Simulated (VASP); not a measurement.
# CsI: the relaxed cell at several levels, part 2 of 3

How close do the usual functionals, with and without dispersion, come to the cell of CsI? LASPH is on for some levels and off for others; the table marks which. The start is a cell from a database of measured crystal structures.

VASP 6.6.1, plane waves and PAW; the level of theory is named at each step.

So far. Step 2 (Relaxation with LDA): It ends with forces that vanish by symmetry and a pressure of 0.01 GPa. The volume lies -9.9 % from that of the database's start, which holds the thermal and zero-point expansion of its experiment. LDA is known to overbind. The conventional cell has a = 4.410 Å.

## Step 3: Relaxation with PBEsol

This step: PBEsol; plane waves and PAW (Cs_sv, I) (VASP 6.6.1).

PBEsol restores the gradient expansion of exchange and is tuned for the cells of solids.

Input file INCAR:

```
SYSTEM = CsI
PREC = Accurate
ENCUT = 520
EDIFF = 1E-06
NELM = 100
ISMEAR = -1
SIGMA = 0.05
LREAL = .FALSE.
ALGO = Normal
GGA = PS
NBANDS = 14
LORBIT = 11
LWAVE = .FALSE.
LCHARG = .FALSE.
KPAR = 2
IBRION = 2
NSW = 60
ISIF = 3
EDIFFG = -0.01
```

Input file POSCAR:

```
CsI
1.0
    4.5667000000      0.0000000000      0.0000000000
    0.0000000000      4.5667000000      0.0000000000
    0.0000000000      0.0000000000      4.5667000000
Cs I
1 1
Direct
    0.0000000000      0.0000000000      0.0000000000
    0.5000000000      0.5000000000      0.5000000000
```

Input file KPOINTS:

```
Automatic mesh
0
Gamma
5 5 5
0 0 0
```

The projector-augmented-wave data sets are Cs_sv and I (PBE family, release 64).

Command:

```sh
mpirun -np 2 vasp_std
```

What it wrote:

```text
[banner, memory and clock lines left out]
running    2 mpi-ranks, on    1 nodes
 distrk:  each k-point on    1 cores,    2 groups
 distr:  one band on    1 cores,    1 groups

 POSCAR found type information on POSCAR CsI
 POSCAR found :  2 types and       2 ions
 [... a notice as in an earlier step ...]

 LDA part: xc-table for (Slater+PW92), standard interpolation
 POSCAR, INCAR and KPOINTS ok, starting setup
 FFT: planning ... GRIDC
 FFT: planning ... GRID_SOFT
 FFT: planning ... GRID
 WAVECAR not read
 entering main loop
       N       E                     dE             d eps       ncg     rms          rms(c)
DAV:   1     0.869098411616E+02    0.86910E+02   -0.63872E+03   280   0.962E+02
DAV:   2     0.213547328936E+01   -0.84774E+02   -0.78269E+02   398   0.149E+02
DAV:   3    -0.579464866646E+01   -0.79301E+01   -0.79049E+01   358   0.508E+01
DAV:   4    -0.590529315472E+01   -0.11064E+00   -0.11063E+00   344   0.736E+00
DAV:   5    -0.590643596342E+01   -0.11428E-02   -0.11428E-02   366   0.722E-01    0.137E+00
DAV:   6    -0.579248433462E+01    0.11395E+00   -0.95803E-02   334   0.160E+00    0.925E-01
DAV:   7    -0.576759579365E+01    0.24889E-01   -0.88072E-02   340   0.149E+00    0.500E-01
DAV:   8    -0.577002285191E+01   -0.24271E-02   -0.10272E-02   310   0.566E-01    0.706E-02
DAV:   9    -0.576990905674E+01    0.11380E-03   -0.57221E-04   358   0.136E-01    0.442E-02
DAV:  10    -0.576996284219E+01   -0.53785E-04   -0.16314E-04   316   0.645E-02    0.348E-02
DAV:  11    -0.576995687064E+01    0.59715E-05   -0.38329E-05   346   0.293E-02    0.817E-03
DAV:  12    -0.576995735182E+01   -0.48118E-06   -0.35171E-06   292   0.121E-02
   1 F= -.57699574E+01 E0= -.57699574E+01  d E =-.576996E+01
 curvature:   0.00 expect dE= 0.000E+00 dE for cont linesearch  0.000E+00
 trial: gam= 0.00000 g(F)=  0.000E+00 g(S)=  0.423E-02 ort = 0.000E+00 (trialstep = 0.100E+01)
 search vector abs. value=  0.423E-02
 bond charge predicted
       N       E                     dE             d eps       ncg     rms          rms(c)
DAV:   1    -0.580050536499E+01   -0.30548E-01   -0.46559E-01   298   0.355E+00    0.728E-01
DAV:   2    -0.577919985666E+01    0.21306E-01   -0.25812E-02   280   0.857E-01    0.329E-01
DAV:   3    -0.577328395688E+01    0.59159E-02   -0.17655E-02   298   0.668E-01    0.177E-01
DAV:   4    -0.577327586297E+01    0.80939E-05   -0.21179E-04   286   0.880E-02    0.176E-01
DAV:   5    -0.577325314847E+01    0.22715E-04   -0.13977E-04   334   0.639E-02    0.605E-02
DAV:   6    -0.577324381203E+01    0.93364E-05   -0.34099E-05   286   0.302E-02    0.488E-02
DAV:   7    -0.577324396511E+01   -0.15308E-06   -0.10107E-06   274   0.565E-03
   2 F= -.57732440E+01 E0= -.57732440E+01  d E =-.328661E-02
 trial-energy change:   -0.003287  1 .order   -0.003245   -0.004226   -0.002264
 step:   1.9280(harm=  2.1541)  dis= 0.00000  next Energy=    -5.774328 (dE=-0.437E-02)
 bond charge predicted
       N       E                     dE             d eps       ncg     rms          rms(c)
DAV:   1    -0.579799645530E+01   -0.24753E-01   -0.40327E-01   298   0.331E+00    0.670E-01
DAV:   2    -0.577956629463E+01    0.18430E-01   -0.22238E-02   280   0.798E-01    0.301E-01
DAV:   3    -0.577442455725E+01    0.51417E-02   -0.15337E-02   298   0.624E-01    0.168E-01
DAV:   4    -0.577442030905E+01    0.42482E-05   -0.18153E-04   286   0.815E-02    0.170E-01
DAV:   5    -0.577440550941E+01    0.14800E-04   -0.12885E-04   334   0.607E-02    0.757E-02
DAV:   6    -0.577439316719E+01    0.12342E-04   -0.37702E-05   286   0.316E-02    0.577E-02
DAV:   7    -0.577439770646E+01   -0.45393E-05   -0.57610E-06   328   0.144E-02    0.197E-01
DAV:   8    -0.577439395885E+01    0.37476E-05   -0.95388E-06   310   0.180E-02    0.224E-02
DAV:   9    -0.577439399365E+01   -0.34800E-07   -0.21812E-07   146   0.352E-03
   3 F= -.57743940E+01 E0= -.57743940E+01  d E =-.443664E-02
 curvature:  -1.04 expect dE=-0.105E-04 dE for cont linesearch -0.105E-04
 trial: gam=-0.04653 g(F)=  0.424E-66 g(S)=  0.101E-04 ort = 0.207E-03 (trialstep = 0.119E+01)
 search vector abs. value=  0.243E-07
 reached required accuracy - stopping structural energy minimisation
```

Wall time 21 s (2 MPI ranks of Intel Xeon Platinum 8488C (Sapphire Rapids), shared host); peak memory 0.41 GiB; 33 s of CPU time.

Parts of OUTCAR (step 3):

```text
The static configuration has the point symmetry O_h .

 Found     10 irreducible k-points:

   NELECT =      16.0000    total number of electrons

 E-fermi :   1.9542

 k-point     1 :       0.0000    0.0000    0.0000
  band No.  band energies     occupation
    ...
      4      -6.0960      2.00000
      5      -6.0960      2.00000
      6       0.8194      2.00000
      7       0.8194      2.00000
      8       0.8194      2.00000
      9       4.7162      0.00000
     10       4.9244      0.00000
     11       4.9244      0.00000
     12       8.7174      0.00000
     13       8.7174      0.00000
    ...

 k-point     2 :       0.2000    0.0000    0.0000
  band No.  band energies     occupation
    ...
      4      -6.0703      2.00000
      5      -6.0703      2.00000
      6       0.1330      2.00000
      7       0.7570      2.00000
      8       0.7570      2.00000
      9       5.1717      0.00000
     10       5.5022      0.00000
     11       5.8780      0.00000
     12       8.6100      0.00000
     13       8.6100      0.00000
    ...

  Total       -0.0118233     -0.0118233     -0.0118233      0.0000000     -0.0000000      0.0000000
  in kB       -0.2057634     -0.2057634     -0.2057634      0.0000000     -0.0000000      0.0000000
  external PRESSURE =      -0.2057634 kB  Pullay stress =       0.0000000 kB

  energy-cutoff  :      520.00
  volume of cell :       92.06
      direct lattice vectors                 reciprocal lattice vectors
     4.515376533  0.000000000 -0.000000000     0.221465473  0.000000000 -0.000000000
    -0.000000000  4.515376533  0.000000000    -0.000000000  0.221465473  0.000000000
     0.000000000  0.000000000  4.515376533     0.000000000  0.000000000  0.221465473

 POSITION                                       TOTAL-FORCE (eV/Angst)
 -----------------------------------------------------------------------------------
      0.00000      0.00000      0.00000         0.000000      0.000000      0.000000
      2.25769      2.25769      2.25769        -0.000000      0.000000      0.000000
 -----------------------------------------------------------------------------------
    total drift:                               -0.000000      0.000000      0.000000

  FREE ENERGIE OF THE ION-ELECTRON SYSTEM (eV)
  ---------------------------------------------------
  free  energy   TOTEN  =        -5.7743939937 eV

  energy  without entropy=       -5.7743939936  energy(sigma->0) =       -5.77439399

 total charge
# of ion       s       p       d       tot
------------------------------------------
    1        1.845   4.686   0.033   6.564
    2        1.495   2.824   0.002   4.321
--------------------------------------------------
tot          3.339   7.511   0.035  10.885

[... 8 parts as in an earlier step ...]

[... 5 further parts left out ...]
```

The PAW data sets were made with PBE, which is usual practice but a small mismatch for other functionals.

Step by step:

```tsv
step	energy less that of the first step (eV)	largest force (eV/Å)	pressure (GPa)	volume (Å³)
1	0.0000	0.0000	-0.41	95.24
2	-0.0033	0.0000	-0.22	93.58
3	-0.0044	0.0000	-0.02	92.06
```

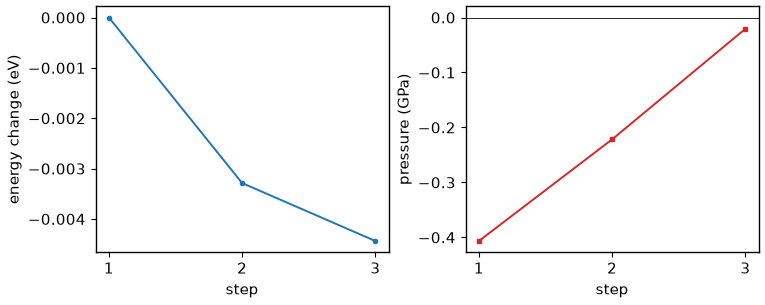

Energy and pressure along the relaxation.

```tsv
conventional cell, symmetrised	before	after	change
a (Å)	4.567	4.515	-1.1 %
b (Å)	4.567	4.515	-1.1 %
c (Å)	4.567	4.515	-1.1 %
volume (Å³/atom)	47.62	46.03	-3.3 %
```

The relaxed structure:

```xyz
2
Lattice="4.5154 0.0000 0.0000 0.0000 4.5154 0.0000 0.0000 0.0000 4.5154" Properties=species:S:1:pos:R:3 pbc="T T T"
Cs    0.0000    0.0000    0.0000
I     2.2577    2.2577    2.2577
```

Numbers from this step:

```yaml
free_energy_toten: -5.774 eV
fermi_energy: 1.954 eV
pressure: -0.02058 GPa
scf_cycles_over_all_ionic_steps: 28
gap_on_the_k_mesh: 3.864 eV
least_direct_gap_on_the_k_mesh: 3.897 eV
```

It ends at 46.03 Å³/atom, -3.3 % from the start, with -0.02 GPa left. The conventional cell has a = 4.515 Å.

## Step 4: Relaxation with PBE

This step: PBE; plane waves and PAW (Cs_sv, I) (VASP 6.6.1).

PBE, the usual starting point, adds the gradient of the density.

INCAR: that of step 3 with these lines changed.

```diff
@@ -9,3 +9,3 @@
 ALGO = Normal
-GGA = PS
+GGA = PE
 NBANDS = 14
```

POSCAR is that of step 3.

KPOINTS is that of step 3.

Command:

```sh
mpirun -np 2 vasp_std
```

What it wrote:

```text
[banner, memory and clock lines left out]
running    2 mpi-ranks, on    1 nodes
[...]
LDA part: xc-table for (Slater+PW92), standard interpolation
 POSCAR, INCAR and KPOINTS ok, starting setup
[...]
entering main loop
       N       E                     dE             d eps       ncg     rms          rms(c)
DAV:   1     0.879101030542E+02    0.87910E+02   -0.63947E+03   280   0.962E+02
DAV:   2     0.258484713692E+01   -0.85325E+02   -0.78829E+02   390   0.150E+02
DAV:   3    -0.545171675288E+01   -0.80366E+01   -0.80106E+01   358   0.513E+01
DAV:   4    -0.556518719773E+01   -0.11347E+00   -0.11346E+00   350   0.748E+00
[...]
DAV:  10    -0.542692979729E+01   -0.80727E-04   -0.19562E-04   316   0.771E-02    0.406E-02
DAV:  11    -0.542692431067E+01    0.54866E-05   -0.39741E-05   328   0.299E-02    0.592E-03
DAV:  12    -0.542692508423E+01   -0.77357E-06   -0.39717E-06   284   0.137E-02
   1 F= -.54269251E+01 E0= -.54269251E+01  d E =-.542693E+01
[... from here on, the cycles between the ionic steps are left out ...]
   2 F= -.54386618E+01 E0= -.54386618E+01  d E =-.117367E-01
   3 F= -.54416201E+01 E0= -.54416201E+01  d E =-.146950E-01
   4 F= -.54422346E+01 E0= -.54422346E+01  d E =-.153095E-01
[...]
reached required accuracy - stopping structural energy minimisation
```

Elapsed: 31 s, on 2 MPI ranks; peak memory 0.41 GiB.

OUTCAR, selected parts (step 4):

```text
  Total       -0.0068416     -0.0068416     -0.0068416      0.0000000      0.0000000     -0.0000000
  in kB       -0.1075082     -0.1075082     -0.1075082      0.0000000      0.0000000     -0.0000000
  external PRESSURE =      -0.1075082 kB  Pullay stress =       0.0000000 kB

 POSITION                                       TOTAL-FORCE (eV/Angst)
 -----------------------------------------------------------------------------------
      0.00000      0.00000      0.00000        -0.000000      0.000000      0.000000
      2.33586      2.33586      2.33586         0.000000     -0.000000      0.000000
 -----------------------------------------------------------------------------------
    total drift:                               -0.000000      0.000000      0.000000

  FREE ENERGIE OF THE ION-ELECTRON SYSTEM (eV)
  ---------------------------------------------------
  free  energy   TOTEN  =        -5.4422345959 eV

  energy  without entropy=       -5.4422345959  energy(sigma->0) =       -5.44223460

[... 2 parts as in an earlier step ...]

[... 2 further parts left out ...]
[key lines of the parts left out:]
E-fermi :   1.5810
```

Step by step:

```tsv
step	energy less that of the first step (eV)	largest force (eV/Å)	pressure (GPa)	volume (Å³)
1	0.0000	0.0000	0.80	95.24
2	-0.0117	0.0000	0.36	98.56
3	-0.0147	0.0000	-0.13	103.32
4	-0.0153	0.0000	-0.01	101.96
```

```tsv
conventional cell, symmetrised	before	after	change
a (Å)	4.567	4.672	+2.3 %
b (Å)	4.567	4.672	+2.3 %
c (Å)	4.567	4.672	+2.3 %
volume (Å³/atom)	47.62	50.98	+7.1 %
```

The relaxed structure:

```
Cs I
1.0
     4.67171    0.00000    0.00000
     0.00000    4.67171    0.00000
     0.00000    0.00000    4.67171
Cs I
1 1
Direct
  0.00000 0.00000 0.00000
  0.50000 0.50000 0.50000
```

It ends at 50.98 Å³/atom, +7.1 % from the start, with -0.01 GPa left. The conventional cell has a = 4.672 Å.

## Step 5: Relaxation with r2SCAN

This step: r2SCAN; plane waves and PAW (Cs_sv, I) (VASP 6.6.1).

r2SCAN adds the kinetic-energy density, costs more than a GGA and is run with LASPH.

INCAR: that of step 4 with these lines changed.

```diff
@@ -9,3 +9,4 @@
 ALGO = Normal
-GGA = PE
+METAGGA = R2SCAN
+LASPH = .TRUE.
 NBANDS = 14
```

POSCAR is that of step 4.

KPOINTS is that of step 4.

Command:

```sh
mpirun -np 2 vasp_std
```

What it wrote:

```text
[banner, memory and clock lines left out]
running    2 mpi-ranks, on    1 nodes
[...]
[... a notice as in an earlier step ...]

 LDA part: xc-table for (None), standard interpolation
 POSCAR, INCAR and KPOINTS ok, starting setup
[...]
entering main loop
       N       E                     dE             d eps       ncg     rms          rms(c)
DAV:   1     0.383167874680E+02    0.38317E+02   -0.65571E+03   280   0.987E+02
DAV:   2    -0.481390726904E+02   -0.86456E+02   -0.79742E+02   398   0.154E+02
DAV:   3    -0.561943361087E+02   -0.80553E+01   -0.80290E+01   352   0.522E+01
DAV:   4    -0.562999518207E+02   -0.10562E+00   -0.10560E+00   334   0.729E+00
[...]
DAV:  10    -0.531212548494E+02    0.38630E-03   -0.17655E-03   334   0.235E-01    0.659E-02
DAV:  11    -0.531213784888E+02   -0.12364E-03   -0.24712E-04   298   0.131E-01    0.247E-02
DAV:  12    -0.531213784220E+02    0.66786E-07   -0.31828E-06   358   0.132E-02
   1 F= -.53121378E+02 E0= -.53121378E+02  d E =-.531214E+02
[... from here on, the cycles between the ionic steps are left out ...]
   2 F= -.53124537E+02 E0= -.53124537E+02  d E =-.315897E-02
   3 F= -.53125089E+02 E0= -.53125089E+02  d E =-.371065E-02
   4 F= -.53125187E+02 E0= -.53125187E+02  d E =-.380905E-02
[...]
reached required accuracy - stopping structural energy minimisation
```

Elapsed: 69 s, on 2 MPI ranks; peak memory 0.43 GiB; 2.2 min of CPU time.

OUTCAR, selected parts (step 5):

```text
  Total       -0.0051459     -0.0051459     -0.0051459      0.0000000      0.0000000     -0.0000000
  in kB       -0.0838732     -0.0838732     -0.0838732      0.0000000      0.0000000     -0.0000000
  external PRESSURE =      -0.0838732 kB  Pullay stress =       0.0000000 kB

 POSITION                                       TOTAL-FORCE (eV/Angst)
 -----------------------------------------------------------------------------------
      0.00000      0.00000      0.00000        -0.000000      0.000000      0.000000
      2.30755      2.30755      2.30755         0.000000     -0.000000      0.000000
 -----------------------------------------------------------------------------------
    total drift:                                0.000000      0.000000      0.000000

  FREE ENERGIE OF THE ION-ELECTRON SYSTEM (eV)
  ---------------------------------------------------
  free  energy   TOTEN  =       -53.1251874733 eV

  energy  without entropy=      -53.1251874732  energy(sigma->0) =      -53.12518747

[... 2 parts as in an earlier step ...]

[... 2 further parts left out ...]
[key lines of the parts left out:]
E-fermi :   1.4410
```

Step by step:

```tsv
step	energy less that of the first step (eV)	largest force (eV/Å)	pressure (GPa)	volume (Å³)
1	0.0000	0.0000	0.42	95.24
2	-0.0032	0.0000	0.17	96.98
3	-0.0037	0.0000	-0.07	98.82
4	-0.0038	0.0000	-0.01	98.30
```

```tsv
conventional cell, symmetrised	before	after	change
a (Å)	4.567	4.615	+1.1 %
b (Å)	4.567	4.615	+1.1 %
c (Å)	4.567	4.615	+1.1 %
volume (Å³/atom)	47.62	49.15	+3.2 %
```

The relaxed structure:

```
Cs I
1.0
     4.61511    0.00000    0.00000
     0.00000    4.61511    0.00000
     0.00000    0.00000    4.61511
Cs I
1 1
Direct
  0.00000 0.00000 0.00000
  0.50000 0.50000 0.50000
```

It ends at 49.15 Å³/atom, +3.2 % from the start, with -0.01 GPa left. The conventional cell has a = 4.615 Å.

## Step 6: Relaxation with PBE + D3(BJ)

This step: PBE with D3(BJ); plane waves and PAW (Cs_sv, I) (VASP 6.6.1).

A dispersion term adds the long-range attraction that semilocal functionals lack. D3 with Becke-Johnson damping keeps a finite attraction at short range.

INCAR: that of step 5 with these lines changed.

```diff
@@ -9,4 +9,4 @@
 ALGO = Normal
-METAGGA = R2SCAN
-LASPH = .TRUE.
+GGA = PE
+IVDW = 12
 NBANDS = 14
```

POSCAR is that of step 5.

KPOINTS is that of step 5.

Command:

```sh
mpirun -np 2 vasp_std
```

What it wrote:

```text
[... set-up lines as in an earlier step ...]
 entering main loop
       N       E                     dE             d eps       ncg     rms          rms(c)
[... 12 cycles as in an earlier step ...]
   1 F= -.59071083E+01 E0= -.59071083E+01  d E =-.590711E+01
[...]
reached required accuracy - stopping structural energy minimisation
```

Run time: 12 s. Hardware: 2 MPI ranks; peak memory 0.4 GiB.

From OUTCAR (step 6):

```text
 Edisp (eV)   -0.48018

  Total       0.00149     0.00149     0.00149     0.00000     0.00000     0.00000
  in kB       0.02509     0.02509     0.02509     0.00000     0.00000     0.00000
  external pressure =        0.03 kB  Pullay stress =        0.00 kB

 POSITION                                       TOTAL-FORCE (eV/Angst)
 -----------------------------------------------------------------------------------
      0.00000      0.00000      0.00000         0.000000      0.000000      0.000000
      2.28335      2.28335      2.28335         0.000000      0.000000      0.000000
 -----------------------------------------------------------------------------------
    total drift:                               -0.000000      0.000000      0.000000

  FREE ENERGIE OF THE ION-ELECTRON SYSTEM (eV)
  ---------------------------------------------------
  free  energy   TOTEN  =        -5.9071082505 eV

  energy  without entropy=       -5.9071082504  energy(sigma->0) =       -5.90710825

[... 2 parts as in an earlier step ...]

[... 2 further parts left out ...]
[key lines of the parts left out:]
E-fermi :   1.8955
```

It ends at 47.62 Å³/atom, under 0.05 % from the start, with 0.00 GPa left. The conventional cell has a = 4.567 Å. Against plain PBE, the dispersion term moves a by -2.2 %.

(Part 2 of 3 ends here.)

[Lines on the potential files, build, host, timing and source positions are cut from VASP's logs without a mark.]

[Logs are printed without paths, hosts, clocks, repeated set-up lines and the standing remarks that a program may print on its own settings, such as how far it seeks lower states.]

[Hosts, paths, dates, database ids (printed as entryN), source tags and the programs' standing remarks are cut or masked in the printed files.]

[A measured line is paired with the nearest computed mode of its activity, which favours agreement.]

[In band tables of VASP the shares of atoms and orbitals are scaled to a sum of 1 inside the atoms' spheres.]
